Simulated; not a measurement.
# Relaxation around B on the O site in Al₂O₃

B on the O site in Al₂O₃, a crystal with space group R3̄c: charge state −2, in a supercell of 80 atoms whose total spin moment was set to 1 μB. The atoms were relaxed with PBEsol.

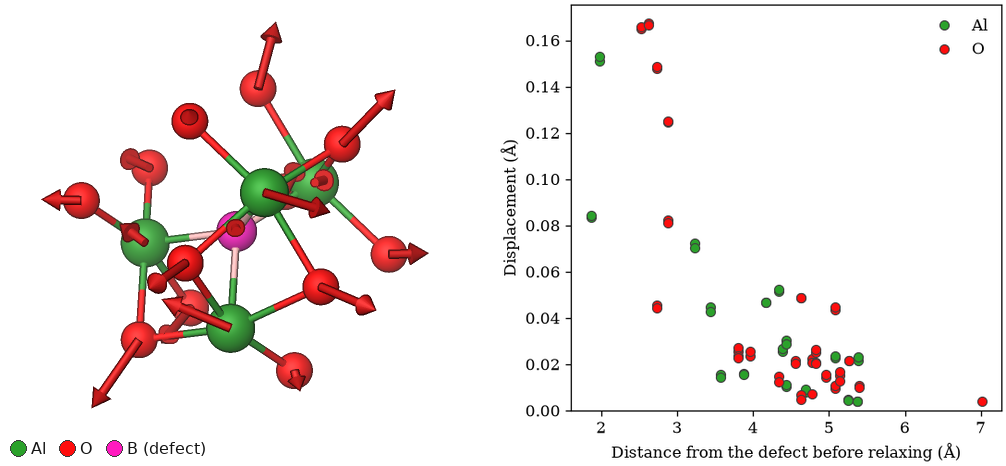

Left: the surroundings of the defect before relaxing, with arrows 9 times as long as the displacements. Right: how far each other atom moves.

The nearest neighbours of the B atom are four Al. Their distance from it grows from 1.92 to 1.94 Å on average. Most of their motion is sideways. The largest displacement of another atom is 0.17 Å; beyond 4.8 Å, half the shortest distance between a defect and its periodic image, no atom moves by more than 0.05 Å.

Measured cost: 1.9 min on 4 threads of Arm Neoverse V1, shared host (relaxation of atoms, PBEsol, spin-polarised, Al32BO47, 80 atoms, charge -2, k-mesh 1×1×1, cutoff 420 eV).
